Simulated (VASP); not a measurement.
# Bi₂Te₃: electron bands, by element

Tellurobismuthite (Bi₂Te₃) (space group R3̄m, No. 166), a = 4.386 Å and c = 30.497 Å. A PBEsol calculation by VASP (4 × 4 × 4 k-points). The size of the dots shows how much of each state lies on each element, as shares of the weight projected on atoms.

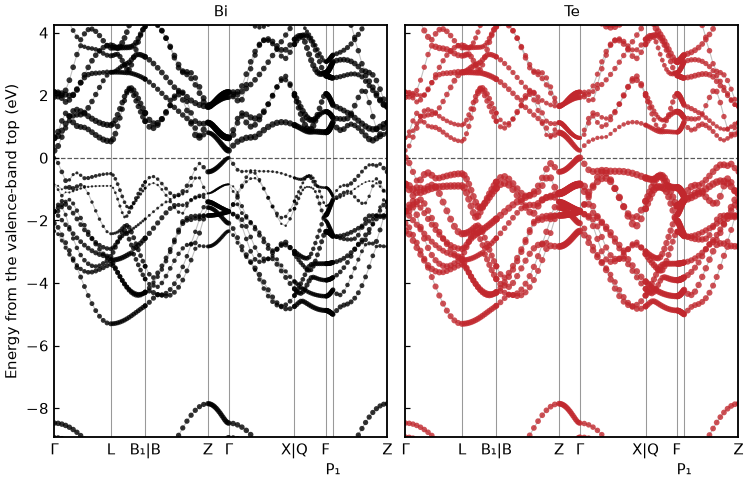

At the valence-band top, at Γ, 77 % of the weight lies on Te and 23 % on Bi. At the conduction-band bottom, at Γ, 67 % of the weight lies on Bi and 33 % on Te. Both band edges lie at Γ on this path. The smallest gap on the path, 0.23 eV, is a vertical one to within 0.01 eV. Spin–orbit coupling is left out; with Bi and Te in the crystal it would split and shift some of these bands, gaps included.

Cost of the run (VASP, SCF and bands, PBEsol, Bi2Te3, 5 atoms, k-mesh 4×4×4, cutoff 400 eV): 7.1 min of wall time on 8 MPI ranks of AMD EPYC 7R43 (Zen 3), shared host.
